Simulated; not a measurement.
# The band structure of TlBiSe₂

TlBiSe₂ in the trigonal space group R3̄m, a = 4.282 Å and c = 22.755 Å. These bands were calculated with the LDA functional (a plane-wave cutoff of 420 eV and 6 × 6 × 6 k-points). Dots are the computed points. Zero is the top of the valence band.

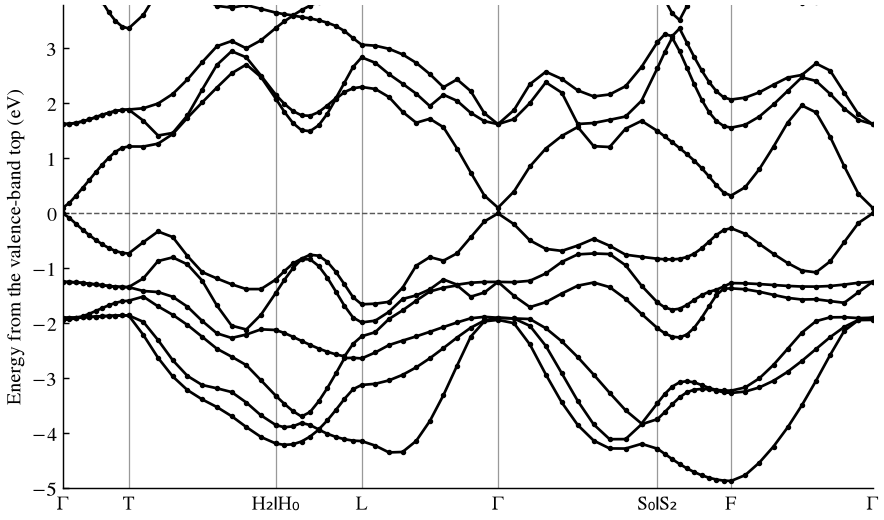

Both band edges lie at Γ on this path. The smallest gap on the path, 0.10 eV, is a vertical one to within 0.01 eV. The top valence bands (6 of them) reach down to −4.9 eV. Spin–orbit coupling is left out; with Bi and Tl in the crystal it would split and shift some of these bands, gaps included.

Cost of the run (SCF and bands, LDA, TlBiSe2, 4 atoms, k-mesh 6×6×6, cutoff 420 eV): 8 s of wall time on 1 × NVIDIA H100 80GB HBM3 (shared by up to 6 runs) with 3 threads of AMD EPYC 7R13 (Zen 3), shared host.
